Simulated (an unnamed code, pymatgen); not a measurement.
# The cell of ZrSiO₄ by three functionals, against the measured one

Zircon (ZrSiO₄), tetragonal, space group I4₁/amd (No. 141), with a = 6.610 Å and c = 5.986 Å, as measured (American Mineralogist 86, 681 (2001)). The cell and the atoms were relaxed at zero pressure with three functionals in the unnamed code.

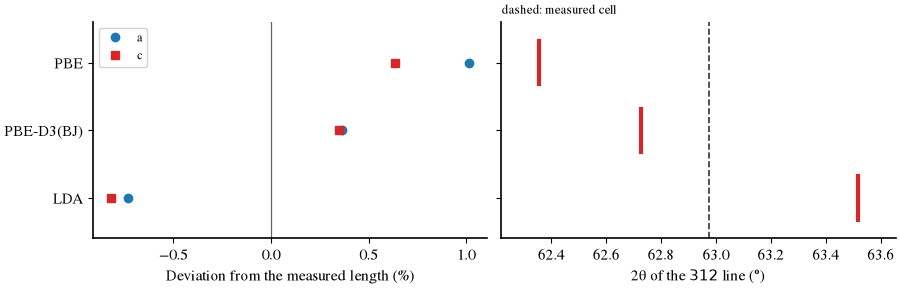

PBE-D3(BJ) comes closest to the measured volume (+1.1 %); LDA gives the smallest cell (−2.3 %) and PBE the largest (+2.7 %). The dispersion correction in PBE-D3(BJ) makes the cell's volume 1.6 % smaller than with PBE alone. In a powder pattern that matters: with Co Kα radiation (1.7903 Å) the (312) line stands at 62.98° for the measured cell and between 62.36° and 63.52° for the computed ones. The computed cells leave out thermal expansion and zero-point motion, which usually make a real cell slightly larger; the temperature of the measurement isn't recorded.

| functional | a (Å) | c (Å) | volume (%) |
| --- | --- | --- | --- |
| measured | 6.610 | 5.986 |  |
| LDA | 6.562 | 5.937 | −2.3 |
| PBE-D3(BJ) | 6.634 | 6.007 | +1.1 |
| PBE | 6.677 | 6.024 | +2.7 |

Wall times of the underlying runs (ZrSiO4), all on 4 threads of AMD EPYC 9R14 (Zen 4), shared host:

| program | run | level | atoms | k-mesh | cutoff | wall time |
| --- | --- | --- | --- | --- | --- | --- |
| pymatgen | X-ray powder pattern | – | – | – | – | 3.7 s |
| unnamed code | cell relaxation | PBE | 12 | 6×6×6 | 420 eV | 23 s |
| unnamed code | cell relaxation | LDA | 12 | 6×6×6 | 420 eV | 13 s |
| unnamed code | cell relaxation | PBE-D3(BJ) | 12 | 6×6×6 | 420 eV | 14 s |
